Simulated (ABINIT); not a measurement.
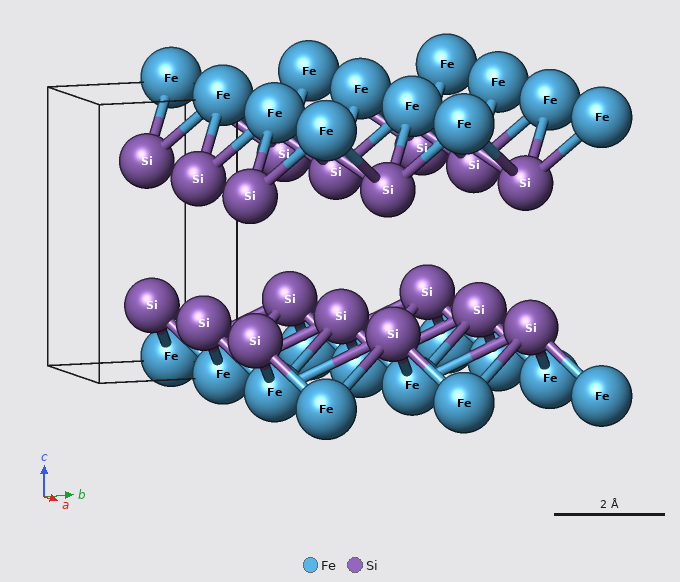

Fig. 1: The structure (ball-and-stick view of the cell of the calculation, repeated 3 × 3 × 1, seen slightly off an axis). An atom can appear more than once, as a periodic image.

## Hubbard response calculation, with input and output: FeSi₂ (part 1 of 4)

The run: hubbard response calculation of FeSi₂ (P1, 3 atoms in the cell). Method and program: Kohn-Sham DFT of a periodic cell, LDA, DFT+U, JTH PAW LDA v2.0, spin-polarised (ABINIT 10.8.3).

The structure derives from an entry of the Crystallography Open Database.

**Log**
```
.Version 10.8.3 of ABINIT
 DATASET    1 : space group P1 (#  1); Bravais aP (primitive triclinic)
================================================================================
 Values of the parameters that define the memory need for DATASET  1.
     intxc =       0    ionmov =       0      iscf =      17    lmnmax =      18
     lnmax =       6     mgfft =      48  mpssoang =       3    mqgrid =    3023
     natom =       3  nloc_mem =       2    nspden =       2   nspinor =       1
    nsppol =       2      nsym =       1    n1xccc =       1    ntypat =       2
    occopt =       3   xclevel =       1
       mpw =        1590          nfft =       27648          nkpt =          26
 PAW method is used; the additional fine FFT grid is defined by:
   mgfftf=        64    nfftf =     65536
================================================================================
================================================================================

 DATASET    2 : space group P1 (#  1); Bravais aP (primitive triclinic)
================================================================================
 Values of the parameters that define the memory need for DATASET  2.
     intxc =       0    ionmov =       0      iscf =      17    lmnmax =      18
     lnmax =       6     mgfft =      48  mpssoang =       3    mqgrid =    3023
     natom =       3  nloc_mem =       2    nspden =       2   nspinor =       1
    nsppol =       2      nsym =       1    n1xccc =       1    ntypat =       2
    occopt =       3   xclevel =       1
       mpw =        1590          nfft =       27648          nkpt =          26
 PAW method is used; the additional fine FFT grid is defined by:
   mgfftf=        64    nfftf =     65536
================================================================================
================================================================================

 DATASET    3 : space group P1 (#  1); Bravais aP (primitive triclinic)
================================================================================
 Values of the parameters that define the memory need for DATASET  3.
     intxc =       0    ionmov =       0      iscf =      17    lmnmax =      18
     lnmax =       6     mgfft =      48  mpssoang =       3    mqgrid =    3023
     natom =       3  nloc_mem =       2    nspden =       2   nspinor =       1
    nsppol =       2      nsym =       1    n1xccc =       1    ntypat =       2
    occopt =       3   xclevel =       1
       mpw =        1590          nfft =       27648          nkpt =          26
 PAW method is used; the additional fine FFT grid is defined by:
   mgfftf=        64    nfftf =     65536
================================================================================
================================================================================

--------------------------------------------------------------------------------
------------- Echo of variables that govern the present computation ------------
--------------------------------------------------------------------------------
 -outvars: echo values of preprocessed input variables --------
            acell      1.0000000000E+00  1.0000000000E+00  1.0000000000E+00 Bohr
              amu      5.58470000E+01  2.80855000E+01
         atvshift1      -0.00367   -0.00367   -0.00367   -0.00367   -0.00367
                        -0.00367   -0.00367   -0.00367   -0.00367   -0.00367
                         0.00000    0.00000    0.00000    0.00000    0.00000
                         0.00000    0.00000    0.00000    0.00000    0.00000
                         0.00000    0.00000    0.00000    0.00000    0.00000
                         0.00000    0.00000    0.00000    0.00000    0.00000
         atvshift2       0.00184    0.00184    0.00184    0.00184    0.00184
                         0.00184    0.00184    0.00184    0.00184    0.00184
                         0.00000    0.00000    0.00000    0.00000    0.00000
                         0.00000    0.00000    0.00000    0.00000    0.00000
                         0.00000    0.00000    0.00000    0.00000    0.00000
                         0.00000    0.00000    0.00000    0.00000    0.00000
         atvshift3       0.00367    0.00367    0.00367    0.00367    0.00367
                         0.00367    0.00367    0.00367    0.00367    0.00367
                         0.00000    0.00000    0.00000    0.00000    0.00000
                         0.00000    0.00000    0.00000    0.00000    0.00000
                         0.00000    0.00000    0.00000    0.00000    0.00000
                         0.00000    0.00000    0.00000    0.00000    0.00000
          chkprim           0
      chksymtnons           0
           diemix      4.50000000E-01
             ecut      2.60000000E+01 Hartree
           irdwfk           1
              ixc           7
           jdtset        1    2    3
           kptopt           2
         kptrlatt        5    0    0      0    5    0      0    0    2
          kptrlen      1.93810311E+01
            lpawu           2      -1
         macro_uj        1
            natom           3
            nband          17
        natvshift        5
           ndtset           3
            ngfft          24      24      48
          ngfftdg          32      32      64
             nkpt          26
           nspden           2
           nsppol           2
            nstep         120
             nsym           1
           ntypat           2
           occopt           3
        pawecutdg      4.80000000E+01 Hartree
          pawovlp      3.0000000000E+01
           pawujv1    -3.6749322176E-03 Hartree
           pawujv2     1.8374661088E-03 Hartree
           pawujv3     3.6749322176E-03 Hartree
           prtden           0
        prtebands           0
           prteig           0
            prtwf           0
            rprim      5.0720249219E+00  0.0000000000E+00  0.0000000000E+00
                       0.0000000000E+00  5.0720249219E+00  0.0000000000E+00
                       0.0000000000E+00  0.0000000000E+00  9.6905155737E+00
          spgroup           1
           spinat      0.0000000000E+00  0.0000000000E+00  3.0000000000E+00
                       0.0000000000E+00  0.0000000000E+00  0.0000000000E+00
                       0.0000000000E+00  0.0000000000E+00  0.0000000000E+00
           tolsym      1.00000000E-06
           tolvrs      1.00000000E-09
           tsmear      1.83746611E-03 Hartree
            typat      1  2  2
          usepawu           1
           useylm           1
           xangst      2.6282707660E+00  2.4292721886E+00  5.6131139280E-02
                       1.4140495644E+00  1.5031475747E+00  1.2105732162E+00
                       1.3256796696E+00  1.4355802635E+00  3.8612956446E+00
            xcart      4.9667119325E+00  4.5906591218E+00  1.0607248037E-01
                       2.6721664052E+00  2.8405372430E+00  2.2876518339E+00
                       2.5051715062E+00  2.7128535297E+00  7.2967912594E+00
             xred      9.7923650000E-01  9.0509396000E-01  1.0946010000E-02
                       5.2684410000E-01  5.6004008000E-01  2.3607122000E-01
                       4.9391940000E-01  5.3486597000E-01  7.5298277000E-01
            znucl       26.00000   14.00000

================================================================================

 chkinp: Checking input parameters for consistency, jdtset=   1.

 chkinp: Checking input parameters for consistency, jdtset=   2.

 chkinp: Checking input parameters for consistency, jdtset=   3.

================================================================================
== DATASET  1 ==================================================================

--- !DatasetInfo
iteration_state: {dtset: 1, }
dimensions: {natom: 3, nkpt: 26, mband: 17, nsppol: 2, nspinor: 1, nspden: 2, mpw: 1590, }
cutoff_energies: {ecut:  26.0, pawecutdg:  48.0, }
electrons: {nelect:   2.40000000E+01, charge:   0.00000000E+00, occopt:   3.00000000E+00, tsmear:   1.83746611E-03, }
meta: {optdriver: 0, ionmov: 0, optcell: 0, iscf: 17, paral_kgb: 0, }
...

 Exchange-correlation functional for the present dataset will be:
  LDA: Perdew-Wang 92 LSD fit to Ceperley-Alder data - ixc=7
  J.P.Perdew and Y.Wang, PRB 45, 13244 (1992)

 Real(R)+Recip(G) space primitive vectors, cartesian coordinates (Bohr,Bohr^-1):
 R(1)=  5.0720249  0.0000000  0.0000000  G(1)=  0.1971599  0.0000000  0.0000000
 R(2)=  0.0000000  5.0720249  0.0000000  G(2)=  0.0000000  0.1971599  0.0000000
 R(3)=  0.0000000  0.0000000  9.6905156  G(3)=  0.0000000  0.0000000  0.1031937
 Unit cell volume ucvol=  2.4929275E+02 bohr^3
 Angles (23,13,12)=  9.00000000E+01  9.00000000E+01  9.00000000E+01 degrees

 Coarse grid specifications (used for wave-functions):

 getcut: wavevector=  0.0000  0.0000  0.0000  ngfft=  24  24  48
         ecut(hartree)=     26.000   => boxcut(ratio)=   2.06147

 Fine grid specifications (used for densities):

 getcut: wavevector=  0.0000  0.0000  0.0000  ngfft=  32  32  64
         ecut(hartree)=     48.000   => boxcut(ratio)=   2.02294

--- Pseudopotential description ------------------------------------------------
- pspini: atom type   1  psp file is ./Fe.LDA_PW-JTH.xml
 Pseudopotential format is: paw10
 basis_size (lnmax)=  6 (lmn_size= 18), orbitals=   0   0   1   1   2   2
 Spheres core radius: rc_sph= 2.11531574
 Shapefunction is SIN type: shapef(r)=[sin(pi*r/rshp)/(pi*r/rshp)]**2
 Radius for shape functions =  1.80687083
 Compensation charge density is not taken into account in XC energy/potential

- pspini: atom type   2  psp file is ./Si.LDA_PW-JTH.xml
 Pseudopotential format is: paw10
 basis_size (lnmax)=  4 (lmn_size=  8), orbitals=   0   0   1   1
 Spheres core radius: rc_sph= 1.90944987
 Shapefunction is BESSEL type: shapef(r,l)=aa(1,l)*jl(q(1,l)*r)+aa(2,l)*jl(q(2,l)*r)
 Radius for shape functions =  1.60149249
 Compensation charge density is not taken into account in XC energy/potential

   9.18483174E+02                                ecore*ucvol(ha*bohr**3)
--------------------------------------------------------------------------------

-inwffil : will read wavefunctions from disk file runi_DS1_WFK

 ******************************************
 DFT+U Method used: FLL
 ******************************************

================================================================================

--- !BeginCycle
iteration_state: {dtset: 1, }
solver: {iscf: 17, nstep: 120, nline: 4, wfoptalg: 10, }
tolerances: {tolvrs: 1.00E-09, }
...

     iter   Etot(hartree)      deltaE(h)  residm     nres2   difmagsph maxmagsph
 ETOT  1  -132.61831350306    -1.326E+02 1.067E-04 4.908E-02 3.183E-01 3.183E-01
 ETOT  2  -132.61843094103    -1.174E-04 1.012E-04 1.368E-01 6.217E-03 3.121E-01
 ETOT  3  -132.61824491472     1.860E-04 4.024E-05 5.294E-05 2.826E-03 3.150E-01
 ETOT  4  -132.61825358439    -8.670E-06 1.251E-04 1.249E-04 3.473E-05 3.149E-01
 ETOT  5  -132.61825320680     3.776E-07 5.247E-05 3.574E-05 1.147E-04 3.148E-01
 ETOT  6  -132.61825314049     6.631E-08 9.650E-05 1.406E-05 8.041E-05 3.147E-01
 ETOT  7  -132.61825310115     3.934E-08 4.005E-05 2.085E-06 1.159E-04 3.146E-01
 ETOT  8  -132.61825309881     2.343E-09 8.005E-05 2.076E-07 4.998E-05 3.146E-01
 ETOT  9  -132.61825309950    -6.891E-10 3.093E-05 1.916E-07 3.604E-05 3.145E-01
 ETOT 10  -132.61825309940     9.823E-11 6.741E-05 3.973E-08 1.561E-05 3.145E-01
 ETOT 11  -132.61825309947    -6.810E-11 2.374E-05 1.836E-08 6.004E-06 3.145E-01
 ETOT 12  -132.61825309950    -3.072E-11 5.685E-05 3.200E-09 3.643E-06 3.145E-01
 ETOT 13  -132.61825309953    -2.953E-11 1.812E-05 6.427E-10 3.096E-06 3.145E-01

 At SCF step   13       nres2   =  6.43E-10 < tolvrs=  1.00E-09 =>converged.

 Cartesian components of stress tensor (hartree/bohr^3)
  sigma(1 1)= -9.72876865E-04  sigma(3 2)=  2.88326722E-04
  sigma(2 2)= -4.45333693E-04  sigma(3 1)=  2.53448257E-04
  sigma(3 3)= -7.94261767E-04  sigma(2 1)= -2.82231296E-04

--- !ResultsGS
iteration_state: {dtset: 1, }
comment   : Summary of ground state results
lattice_vectors:
- [  5.0720249,   0.0000000,   0.0000000, ]
- [  0.0000000,   5.0720249,   0.0000000, ]
- [  0.0000000,   0.0000000,   9.6905156, ]
lattice_lengths: [   5.07202,    5.07202,    9.69052, ]
lattice_angles: [ 90.000,  90.000,  90.000, ] # degrees, (23, 13, 12)
lattice_volume:   2.4929275E+02
convergence: {deltae: -2.953E-11, res2:  6.427E-10, residm:  1.812E-05, diffor: null, }
etotal    :  -1.32618253E+02
entropy   :   0.00000000E+00
fermie    :   3.72326909E-01
cartesian_stress_tensor: # hartree/bohr^3
- [ -9.72876865E-04,  -2.82231296E-04,   2.53448257E-04, ]
- [ -2.82231296E-04,  -4.45333693E-04,   2.88326722E-04, ]
- [  2.53448257E-04,   2.88326722E-04,  -7.94261767E-04, ]
pressure_GPa:   2.1698E+01
xred      :
- [  9.7924E-01,   9.0509E-01,   1.0946E-02, Fe]
- [  5.2684E-01,   5.6004E-01,   2.3607E-01, Si]
- [  4.9392E-01,   5.3487E-01,   7.5298E-01, Si]
cartesian_forces: # hartree/bohr
- [  4.24539148E-02,   1.04413228E-01,  -5.39441981E-02, ]
- [ -3.89458890E-02,  -7.28714972E-02,   1.29717702E-01, ]
- [ -3.50802581E-03,  -3.15417313E-02,  -7.57735036E-02, ]
force_length_stats: {min:   8.21511467E-02, max:   1.53797658E-01, mean:   1.20302177E-01, }
...

 Integrated electronic and magnetization densities in atomic spheres:
 ------------------------------------------------------------------------------------------------------------
 Radius=ratsph(iatom), smearing ratsm=  0.0000. Diff(up-dn)=approximate z local magnetic moment.
    Atom    Radius    up_density   dn_density  Total(up+dn)  Diff(up-dn)
    1 Fe   2.11532     7.718911     7.404415     15.123325     0.314496
    2 Si   1.90945     0.854572     0.857526      1.712098    -0.002955
    3 Si   1.90945     0.803154     0.804149      1.607304    -0.000995
 ------------------------------------------------------------------------------------------------------------
  Sum:                 9.376637     9.066090     18.442727     0.310546
 Total magnetization (from the atomic spheres):                0.310546
 Total magnetization (exact up - dn):                          0.310916

 ---------- DFT+U DATA ---------------------------------------------------

 ====== For Atom     1, occupations for correlated orbitals. lpawu =   2

 Atom   1. Occ. for lpawu and for spin  1 =   3.30333
 Atom   1. Occ. for lpawu and for spin  2 =   2.98972
 => On atom   1,  local Mag. for lpawu is       -0.313607

 == Occupation matrix for correlated orbitals:

 Occupation matrix for spin  1
     0.69215   -0.00258    0.00325   -0.00774    0.00087
    -0.00258    0.67911    0.00277    0.01142   -0.00330
     0.00325    0.00277    0.63828    0.00136   -0.02376
    -0.00774    0.01142    0.00136    0.68580   -0.00179
     0.00087   -0.00330   -0.02376   -0.00179    0.60799

 Occupation matrix for spin  2
     0.68338   -0.00273    0.00314   -0.00800    0.00112
    -0.00273    0.66801    0.00281    0.01208   -0.00191
     0.00314    0.00281    0.56499    0.00017    0.00917
    -0.00800    0.01208    0.00017    0.67628   -0.00284
     0.00112   -0.00191    0.00917   -0.00284    0.39706

 ---------- calculate U, (J) start ----------

 All pawujat  ok and equal to   1
 macro_uj=1 and nspden=2: standard determination of Hubbard U-parameter

*********************************************************************
************************  Linear Response U  ************************

 Info printed for perturbed atom:    1

  Perturbations           Occupations
 --------------- -----------------------------
    alpha [eV]     Unscreened      Screened
 --------------- -----------------------------
   0.0000000000   6.2810336184   6.2810336184
  -0.1000000000   6.3014695835   6.2930477872
```

Cost: the ABINIT run behind this (3 atoms in its input) took 3.3 min of wall time on one thread of Arm Neoverse V1. The host was shared with other jobs, which can slow a run.
